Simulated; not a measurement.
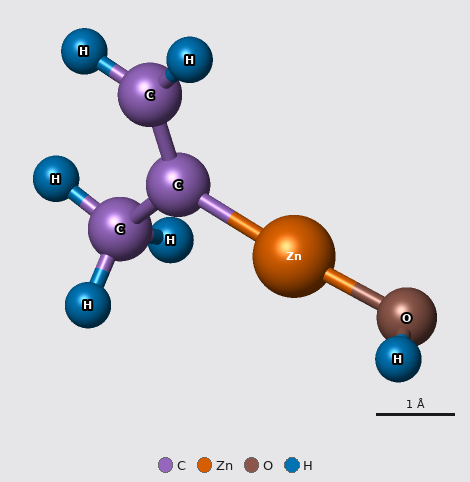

Figure 1. The structure as given in the input (ball-and-stick view, seen at a tilt). Sticks mark near contacts.

**Run report: C3H6OZn, molecular dynamics (part 1 of 2)**

C3H6OZn, computed with RKS revPBE-d3bjatm/6-31G*.

The geometry comes from this level: PBE0-D4/def2-TZVP.

The input
```yaml
crystal:
  periodic: [false, false, false]
  atoms:
    - {symbol: C, position_ang: [0.629854, 1.502045, 0.010327]}
    - {symbol: C, position_ang: [0.170206, 0.262415, 0.182172]}
    - {symbol: C, position_ang: [0.586474, -0.548994, 1.372438]}
    - {symbol: Zn, position_ang: [-1.028885, -0.460188, -1.127945]}
    - {symbol: O, position_ang: [-2.225521, -1.074666, -2.290315]}
    - {symbol: H, position_ang: [1.315485, 1.955103, 0.728319]}
    - {symbol: H, position_ang: [0.355985, 2.125950, -0.834755]}
    - {symbol: H, position_ang: [-0.277336, -0.846328, 1.975361]}
    - {symbol: H, position_ang: [1.084130, -1.476011, 1.070322]}
    - {symbol: H, position_ang: [1.273461, 0.008841, 2.017795]}
    - {symbol: H, position_ang: [-1.883842, -1.448168, -3.103729]}
basis:
  gaussian: {orbitals: "6-31G*"}
hamiltonian: {xc: {name: revPBE}, dispersion: d3bjatm}
md: {timestep: 1 fs, n_steps: 30, ensemble: nvt_nose_hoover, temperature: 700, initial_velocities: maxwell_boltzmann, seed: 904}
```

Launch command:
```bash
dft run in.yaml --threads 4 --pin off --events-out ev --progress --plain --max-ram 10444MiB
```

Output
```
Functional definition: revPBE
  name "revPBE"
  cite "Zhang & Yang, Phys. Rev. Lett. 80, 890 (1998) doi:10.1103/PhysRevLett.80.890"
  cite "Perdew, Burke & Ernzerhof, Phys. Rev. Lett. 77, 3865 (1996) doi:10.1103/PhysRevLett.77.3865"
  parameter kappa = 1.245
  parameter beta = 0.06672455060314922
  exchange = pbe_x(kappa = kappa, mu = beta*pi^2/3)
  correlation = pbe_c(beta = beta)
1282 factors; their error is unknown
mean field evaluation 1: about -53640.7412 eV, gradient 1.1e2 eV
mean field evaluation 2: about -53537.6658 eV, gradient 2.3e2 eV
mean field evaluation 4: about -53660.2537 eV, gradient 2.9e1 eV
mean field evaluation 8: about -53661.6982 eV, gradient 3.8e-1 eV
mean field evaluation 16: about -53661.6302 eV, gradient 2.8e-4 eV
mean field -53661.63023214 eV, -1972.0285378719 hartree, gradient 1.6e-5 eV, S^2 0.000000; 0 other end points of the search recorded, 0 dependent functions left out
the calculation of the forces begins
reference -53661.63028801 eV, -1972.0285399249 hartree; 31, 31 occupied and 77, 77 virtual orbitals, 1282 factors
md step     0: t =     0.00 fs  T =   700.0 K  F+E_penalty+E_count = -53662.16360143 eV  E_kin = 0.814338 eV  conserved = -53661.34926344 eV  (31 SCF iters)
these checks for a lower state are left out or cut short: starts, cluster_reference, orbital_swaps, neighbouring_geometries, increment
1282 factors; their error is unknown
mean field -53661.51542834 eV, -1972.0243189101 hartree, gradient 1.6e-5 eV, S^2 0.000000; 0 other end points of the search recorded, 0 dependent functions left out
the calculation of the forces begins
reference -53661.51548431 eV, -1972.0243209668 hartree; 31, 31 occupied and 77, 77 virtual orbitals, 1282 factors
md step     1: t =     1.00 fs  T =   611.0 K  F+E_penalty+E_count = -53662.05015614 eV  E_kin = 0.710754 eV  conserved = -53661.33940447 eV  (32 SCF iters, 3 dispersion substeps)
[... from here on the SCF iterations and repeated set-up lines of each step are left out, up to the last step ...]
md step     2: t =     2.00 fs  T =   492.1 K  F+E_penalty+E_count = -53661.89783736 eV  E_kin = 0.572439 eV  conserved = -53661.32541873 eV  (33 SCF iters, 3 dispersion substeps)
md step     3: t =     3.00 fs  T =   489.7 K  F+E_penalty+E_count = -53661.90062826 eV  E_kin = 0.569742 eV  conserved = -53661.33095505 eV  (32 SCF iters, 3 dispersion substeps)
md step     4: t =     4.00 fs  T =   555.1 K  F+E_penalty+E_count = -53661.98848687 eV  E_kin = 0.645758 eV  conserved = -53661.34288479 eV  (32 SCF iters, 3 dispersion substeps)
md step     5: t =     5.00 fs  T =   554.0 K  F+E_penalty+E_count = -53661.98708116 eV  E_kin = 0.644532 eV  conserved = -53661.34282547 eV  (32 SCF iters, 3 dispersion substeps)
md step     6: t =     6.00 fs  T =   464.9 K  F+E_penalty+E_count = -53661.87740031 eV  E_kin = 0.540888 eV  conserved = -53661.33692553 eV  (32 SCF iters, 3 dispersion substeps)
md step     7: t =     7.00 fs  T =   352.9 K  F+E_penalty+E_count = -53661.74152570 eV  E_kin = 0.410486 eV  conserved = -53661.33159361 eV  (33 SCF iters, 3 dispersion substeps)
md step     8: t =     8.00 fs  T =   291.3 K  F+E_penalty+E_count = -53661.66566020 eV  E_kin = 0.338828 eV  conserved = -53661.32753377 eV  (33 SCF iters, 3 dispersion substeps)
md step     9: t =     9.00 fs  T =   328.2 K  F+E_penalty+E_count = -53661.71016525 eV  E_kin = 0.381838 eV  conserved = -53661.32921375 eV  (33 SCF iters, 3 dispersion substeps)
md step    10: t =    10.00 fs  T =   434.3 K  F+E_penalty+E_count = -53661.84356427 eV  E_kin = 0.505241 eV  conserved = -53661.33948445 eV  (33 SCF iters, 3 dispersion substeps)
md step    11: t =    11.00 fs  T =   489.7 K  F+E_penalty+E_count = -53661.91625581 eV  E_kin = 0.569737 eV  conserved = -53661.34805320 eV  (33 SCF iters, 3 dispersion substeps)
md step    12: t =    12.00 fs  T =   408.5 K  F+E_penalty+E_count = -53661.81493093 eV  E_kin = 0.475260 eV  conserved = -53661.34160077 eV  (33 SCF iters, 3 dispersion substeps)
md step    13: t =    13.00 fs  T =   277.9 K  F+E_penalty+E_count = -53661.64683343 eV  E_kin = 0.323251 eV  conserved = -53661.32584761 eV  (34 SCF iters, 3 dispersion substeps)
md step    14: t =    14.00 fs  T =   265.8 K  F+E_penalty+E_count = -53661.63371978 eV  E_kin = 0.309203 eV  conserved = -53661.32708685 eV  (34 SCF iters, 3 dispersion substeps)
md step    15: t =    15.00 fs  T =   364.1 K  F+E_penalty+E_count = -53661.76176201 eV  E_kin = 0.423620 eV  conserved = -53661.34111050 eV  (33 SCF iters, 3 dispersion substeps)
md step    16: t =    16.00 fs  T =   419.9 K  F+E_penalty+E_count = -53661.82984745 eV  E_kin = 0.488535 eV  conserved = -53661.34482181 eV  (32 SCF iters, 3 dispersion substeps)
md step    17: t =    17.00 fs  T =   369.0 K  F+E_penalty+E_count = -53661.76391372 eV  E_kin = 0.429250 eV  conserved = -53661.33875436 eV  (32 SCF iters, 3 dispersion substeps)
md step    18: t =    18.00 fs  T =   275.5 K  F+E_penalty+E_count = -53661.64623686 eV  E_kin = 0.320500 eV  conserved = -53661.33033850 eV  (31 SCF iters, 3 dispersion substeps)
md step    19: t =    19.00 fs  T =   244.5 K  F+E_penalty+E_count = -53661.60511738 eV  E_kin = 0.284402 eV  conserved = -53661.32576702 eV  (33 SCF iters, 3 dispersion substeps)
md step    20: t =    20.00 fs  T =   328.9 K  F+E_penalty+E_count = -53661.70752075 eV  E_kin = 0.382633 eV  conserved = -53661.33048011 eV  (32 SCF iters, 3 dispersion substeps)
md step    21: t =    21.00 fs  T =   472.6 K  F+E_penalty+E_count = -53661.88347730 eV  E_kin = 0.549767 eV  conserved = -53661.34010919 eV  (34 SCF iters, 3 dispersion substeps)
md step    22: t =    22.00 fs  T =   561.7 K  F+E_penalty+E_count = -53661.99123809 eV  E_kin = 0.653406 eV  conserved = -53661.34531224 eV  (32 SCF iters, 3 dispersion substeps)
md step    23: t =    23.00 fs  T =   535.4 K  F+E_penalty+E_count = -53661.95600173 eV  E_kin = 0.622822 eV  conserved = -53661.34183569 eV  (32 SCF iters, 3 dispersion substeps)
md step    24: t =    24.00 fs  T =   446.5 K  F+E_penalty+E_count = -53661.84048903 eV  E_kin = 0.519383 eV  conserved = -53661.33084420 eV  (33 SCF iters, 3 dispersion substeps)
md step    25: t =    25.00 fs  T =   418.8 K  F+E_penalty+E_count = -53661.80433792 eV  E_kin = 0.487237 eV  conserved = -53661.32783029 eV  (33 SCF iters, 3 dispersion substeps)
md step    26: t =    26.00 fs  T =   481.3 K  F+E_penalty+E_count = -53661.88628346 eV  E_kin = 0.559902 eV  conserved = -53661.33818691 eV  (34 SCF iters, 3 dispersion substeps)
md step    27: t =    27.00 fs  T =   527.4 K  F+E_penalty+E_count = -53661.94331038 eV  E_kin = 0.613572 eV  conserved = -53661.34278829 eV  (34 SCF iters, 3 dispersion substeps)
md step    28: t =    28.00 fs  T =   490.7 K  F+E_penalty+E_count = -53661.89533476 eV  E_kin = 0.570890 eV  conserved = -53661.33878394 eV  (34 SCF iters, 3 dispersion substeps)
md step    29: t =    29.00 fs  T =   406.9 K  F+E_penalty+E_count = -53661.79100680 eV  E_kin = 0.473373 eV  conserved = -53661.33314533 eV  (33 SCF iters, 3 dispersion substeps)
these checks for a lower state are left out or cut short: starts, cluster_reference, orbital_swaps, neighbouring_geometries, increment
1282 factors; their error is unknown
mean field -53661.18634209 eV, -1972.0122252134 hartree, gradient 1.6e-5 eV, S^2 0.000000; 0 other end points of the search recorded, 0 dependent functions left out
the calculation of the forces begins
reference -53661.18639843 eV, -1972.0122272838 hartree; 31, 31 occupied and 77, 77 virtual orbitals, 1282 factors
1282 factors; their error is unknown
mean field evaluation 256: about -53658.9789 eV, gradient 3.6e1 eV
mean field -53661.18634209 eV, -1972.0122252134 hartree, gradient 2.6e-5 eV, S^2 0.000000; 1 other end points of the search recorded, 0 dependent functions left out
the calculation of the forces begins
reference -53661.18639843 eV, -1972.0122272838 hartree; 31, 31 occupied and 77, 77 virtual orbitals, 1282 factors
md step    30: t =    30.00 fs  T =   348.0 K  F+E_penalty+E_count = -53661.71711660 eV  E_kin = 0.404849 eV  conserved = -53661.32880342 eV  (31 SCF iters, 3 dispersion substeps)
```

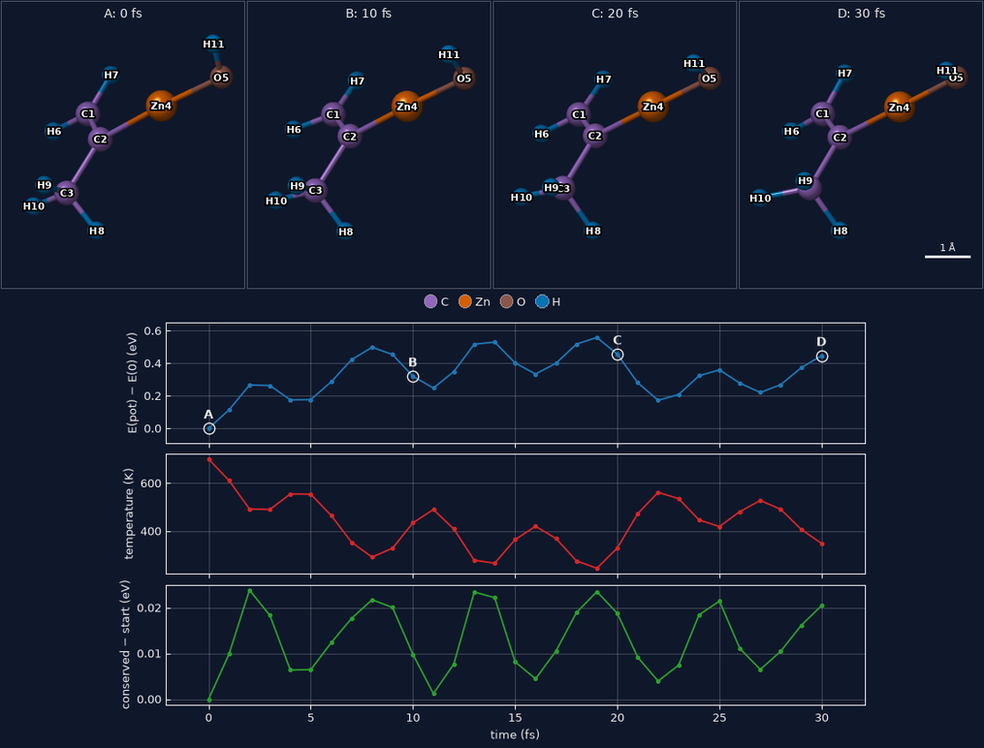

Figure 2. Frames of the molecular dynamics (ball-and-stick, seen at a tilt) above the curves, on which the letters mark them. The trajectory kept here has 31 frames over 30 fs. The temperature starts at 700 K, ranges from 244 to 700 K and averages 418 K over the second half. The potential energy ends 0.446 eV above its first value. The conserved quantity stays within 0.024 eV. After an unweighted best fit of the last frame on the first, the root-mean-square displacement is 0.35 Å, and H11 has moved furthest (0.64 Å).

```
Total energy: -53661.71717294 eV, -1972.0317328872 hartree
Atom 0 at     0.688652     1.585188     0.049884 Å, force    -2.022557    -1.293904    -1.921994 eV/Å
Atom 1 at     0.144159     0.312967     0.139146 Å, force     1.080172     2.299618    -0.586204 eV/Å
Atom 2 at     0.495468    -0.647525     1.206333 Å, force     0.644791    -1.010218     2.703707 eV/Å
Atom 3 at    -1.032488    -0.430224    -1.096278 Å, force    -0.511553    -0.349873    -0.898438 eV/Å
Atom 4 at    -2.148908    -1.166408    -2.293706 Å, force     0.162748     0.079074     0.222324 eV/Å
Atom 5 at     1.305747     2.062631     0.758858 Å, force     1.200099     0.260322     1.336700 eV/Å
Atom 6 at     0.451236     2.275477    -0.810469 Å, force    -0.056757    -0.682976     0.618243 eV/Å
Atom 7 at    -0.400609    -0.690495     1.988859 Å, force     1.722053    -0.082405    -1.063385 eV/Å
Atom 8 at     0.606339    -1.687186     0.796832 Å, force    -0.236251     0.371669     0.222012 eV/Å
Atom 9 at     1.541325    -0.486080     1.768241 Å, force    -2.065266     0.144070    -0.820934 eV/Å
Atom 10 at    -1.924310    -2.061325    -2.628534 Å, force     0.082520     0.264623     0.187969 eV/Å
Dipole moment:     0.262998    -0.186134     0.160658 e Å
```

Trajectory as extended XYZ (Å, eV, eV/Å), 31 frames, from step=0 to step=30
```
11
Properties=species:S:1:pos:R:3:forces:R:3 step=0 time_fs=0.0 energy=-53662.16360 temperature=700.0
C     0.6299    1.5020    0.0103    0.2395   0.6388  -0.1007
C     0.1702    0.2624    0.1822   -0.7995  -0.8846  -0.4659
C     0.5865   -0.5490    1.3724   -0.0289  -0.0428  -0.0165
Zn   -1.0289   -0.4602   -1.1279    0.2413   0.0063   0.1063
O    -2.2255   -1.0747   -2.2903   -0.3536   0.4439   0.9057
H     1.3155    1.9551    0.7283    0.2458   0.1981   0.2208
H     0.3560    2.1260   -0.8348   -0.0933   0.2534  -0.3073
H    -0.2773   -0.8463    1.9754   -0.2953  -0.1139   0.2298
H     1.0841   -1.4760    1.0703    0.1832  -0.3340  -0.0919
H     1.2735    0.0088    2.0178    0.2451   0.1688   0.2484
H    -1.8838   -1.4482   -3.1037    0.4155  -0.3341  -0.7288
11
Properties=species:S:1:pos:R:3:forces:R:3 step=1 time_fs=1.0 energy=-53662.05016 temperature=611.0
C     0.6275    1.5014    0.0103    1.0339   0.5019   1.0449
C     0.1621    0.2559    0.1710   -0.4813  -0.3142  -0.2680
C     0.5801   -0.5469    1.3687    0.1042  -0.6235  -1.7699
Zn   -1.0285   -0.4593   -1.1266    0.1827   0.0086   0.0836
O    -2.2190   -1.0740   -2.2850   -0.4812   0.4724   0.9074
H     1.3576    1.9592    0.7372   -0.4880  -0.3313  -0.3857
H     0.3629    2.1509   -0.7961   -0.3078   0.5314  -0.8579
H    -0.2557   -0.8245    1.9511   -1.4077  -0.5073   1.0329
H     1.0780   -1.4726    1.0684    0.1140  -0.4729  -0.1616
H     1.2644   -0.0322    1.9756    1.2802   1.1624   1.2306
H    -1.8653   -1.4697   -3.0793    0.4509  -0.4276  -0.8563
11
Properties=species:S:1:pos:R:3:forces:R:3 step=2 time_fs=2.0 energy=-53661.89784 temperature=492.1
C     0.6261    1.5013    0.0110    1.4730   0.3857   1.5848
C     0.1535    0.2492    0.1597   -0.1241   0.2915  -0.0443
C     0.5739   -0.5454    1.3636    0.2274  -1.0978  -2.9105
Zn   -1.0282   -0.4584   -1.1252    0.1213   0.0042   0.0490
O    -2.2127   -1.0730   -2.2791   -0.3931   0.2241   0.3813
H     1.3950    1.9601    0.7424   -1.0020  -0.6798  -0.7409
H     0.3668    2.1809   -0.7656   -0.4060   0.5761  -1.0531
H    -0.2475   -0.8074    1.9367   -2.0877  -0.7340   1.5565
H     1.0730   -1.4737    1.0650   -0.0168  -0.4998  -0.1806
H     1.2675   -0.0621    1.9452    1.9512   1.7790   1.8201
H    -1.8424   -1.4953   -3.0631    0.2566  -0.2492  -0.4623
11
Properties=species:S:1:pos:R:3:forces:R:3 step=3 time_fs=3.0 energy=-53661.90063 temperature=489.7
C     0.6258    1.5014    0.0131    1.5122   0.4437   1.4628
C     0.1449    0.2427    0.1482    0.2429   0.8865   0.1943
C     0.5678   -0.5447    1.3562    0.4354  -1.2090  -2.5867
Zn   -1.0278   -0.4576   -1.1238    0.0543  -0.0073   0.0017
O    -2.2067   -1.0718   -2.2730   -0.1889  -0.1876  -0.3669
H     1.4228    1.9544    0.7405   -1.2601  -0.8456  -0.8467
H     0.3668    2.2165   -0.7452   -0.3624   0.2755  -0.8394
H    -0.2593   -0.7974    1.9372   -1.8009  -0.6393   1.4274
H     1.0678   -1.4795    1.0598   -0.1764  -0.4275  -0.1503
H     1.2893   -0.0749    1.9322    1.6060   1.6210   1.5533
H    -1.8171   -1.5233   -3.0513   -0.0622   0.0896   0.1505
11
Properties=species:S:1:pos:R:3:forces:R:3 step=4 time_fs=4.0 energy=-53661.98849 temperature=555.1
C     0.6267    1.5018    0.0163    1.2223   0.6050   0.8976
C     0.1365    0.2369    0.1370    0.5993   1.4338   0.4462
C     0.5621   -0.5450    1.3466    0.6686  -1.0736  -1.1710
Zn   -1.0274   -0.4567   -1.1224   -0.0233  -0.0246  -0.0562
O    -2.2008   -1.0708   -2.2671   -0.0153  -0.5740  -0.9876
H     1.4386    1.9407    0.7304   -1.2667  -0.8483  -0.7360
H     0.3634    2.2547   -0.7328   -0.2298  -0.2527  -0.4033
H    -0.2883   -0.7936    1.9514   -0.7504  -0.3164   0.7563
H     1.0609   -1.4895    1.0532   -0.3275  -0.2834  -0.0817
H     1.3265   -0.0723    1.9340    0.4731   0.9326   0.7000
H    -1.7924   -1.5505   -3.0380   -0.3501   0.4016   0.6358
11
Properties=species:S:1:pos:R:3:forces:R:3 step=5 time_fs=5.0 energy=-53661.98708 temperature=554.0
C     0.6286    1.5028    0.0202    0.6697   0.6646   0.1352
C     0.1285    0.2322    0.1261    0.9327   1.9053   0.7123
C     0.5569   -0.5461    1.3361    0.8065  -0.9264   0.3177
Zn   -1.0270   -0.4558   -1.1210   -0.1139  -0.0447  -0.1195
O    -2.1949   -1.0702   -2.2617    0.0384  -0.8068  -1.3074
H     1.4422    1.9189    0.7134   -1.0048  -0.6931  -0.4164
H     0.3578    2.2904   -0.7243   -0.0824  -0.7838   0.0198
H    -0.3245   -0.7927    1.9728    0.3966   0.0194  -0.0212
H     1.0509   -1.5022    1.0458   -0.4399  -0.1079   0.0055
H     1.3683   -0.0607    1.9426   -0.6935   0.2144  -0.1483
H    -1.7710   -1.5738   -3.0187   -0.5094   0.5591   0.8224
11
Properties=species:S:1:pos:R:3:forces:R:3 step=6 time_fs=6.0 energy=-53661.87740 temperature=464.9
C     0.6310    1.5043    0.0242   -0.1176   0.4783  -0.6935
C     0.1213    0.2291    0.1158    1.2310   2.2773   0.9842
C     0.5523   -0.5481    1.3259    0.8366  -0.8269   1.3357
Zn   -1.0266   -0.4549   -1.1196   -0.2144  -0.0624  -0.1812
O    -2.1890   -1.0700   -2.2572   -0.0620  -0.8287  -1.2947
H     1.4363    1.8904    0.6923   -0.4483  -0.3854   0.1145
H     0.3514    2.3187   -0.7156    0.0346  -1.1562   0.2994
H    -0.3570   -0.7917    1.9940    1.2217   0.2521  -0.6149
H     1.0367   -1.5159    1.0385   -0.4930   0.0493   0.0858
H     1.4034   -0.0470    1.9497   -1.4871  -0.3019  -0.7159
H    -1.7545   -1.5917   -2.9915   -0.5017   0.5045   0.6804
11
Properties=species:S:1:pos:R:3:forces:R:3 step=7 time_fs=7.0 energy=-53661.74153 temperature=352.9
C     0.6334    1.5062    0.0277   -1.0496   0.0526  -1.4866
C     0.1151    0.2279    0.1063    1.4779   2.5260   1.2454
C     0.5484   -0.5506    1.3168    0.7926  -0.7319   1.8448
Zn   -1.0263   -0.4541   -1.1183   -0.3162  -0.0719  -0.2338
O    -2.1832   -1.0703   -2.2535   -0.3183  -0.6313  -0.9946
H     1.4260    1.8583    0.6724    0.3393   0.0200   0.7902
H     0.3453    2.3359   -0.7041    0.1043  -1.3039   0.4019
H    -0.3777   -0.7882    2.0094    1.6510   0.3724  -0.9590
H     1.0178   -1.5292    1.0320   -0.4780   0.1466   0.1379
H     1.4242   -0.0363    1.9500   -1.8783  -0.6079  -1.0023
H    -1.7428   -1.6049   -2.9578   -0.3247   0.2291   0.2561
11
Properties=species:S:1:pos:R:3:forces:R:3 step=8 time_fs=8.0 energy=-53661.66566 temperature=291.3
C     0.6349    1.5081    0.0300   -1.8103  -0.4590  -2.0005
C     0.1100    0.2286    0.0977    1.6527   2.6262   1.4769
C     0.5452   -0.5538    1.3091    0.6981  -0.6070   1.9438
Zn   -1.0260   -0.4532   -1.1170   -0.4063  -0.0689  -0.2708
O    -2.1775   -1.0710   -2.2504   -0.6803  -0.2796  -0.5418
H     1.4190    1.8263    0.6599    1.0615   0.3748   1.3685
H     0.3402    2.3406   -0.6887    0.1187  -1.2091   0.3274
H    -0.3826   -0.7812    2.0155    1.7314   0.4032  -1.0734
H     0.9942   -1.5410    1.0268   -0.3975   0.1633   0.1500
H     1.4271   -0.0314    1.9407   -1.9355  -0.7428  -1.0666
H    -1.7342   -1.6158   -2.9216   -0.0325  -0.2011  -0.3137
11
Properties=species:S:1:pos:R:3:forces:R:3 step=9 time_fs=9.0 energy=-53661.71016 temperature=328.2
C     0.6349    1.5097    0.0307   -1.9224  -0.8755  -1.8784
C     0.1063    0.2315    0.0904    1.7354   2.5572   1.6620
C     0.5425   -0.5574    1.3030    0.5618  -0.4681   1.6690
Zn   -1.0257   -0.4524   -1.1157   -0.4700  -0.0513  -0.2876
O    -2.1722   -1.0719   -2.2475   -1.0048   0.0360  -0.1921
H     1.4221    1.7979    0.6606    1.2602   0.5131   1.4933
H     0.3363    2.3338   -0.6701    0.0694  -0.8667   0.0779
H    -0.3710   -0.7703    2.0114    1.4879   0.3598  -0.9653
H     0.9669   -1.5513    1.0230   -0.2648   0.1031   0.1219
H     1.4115   -0.0336    1.9212   -1.6784  -0.7142  -0.9303
H    -1.7259   -1.6287   -2.8885    0.2256  -0.5934  -0.7704
```

Run time: the run behind this (11 atoms in its input) needed 34 s (wall time) on 4 threads of Arm Neoverse V2. The host was shared, so the time is rough. The program was a development build.
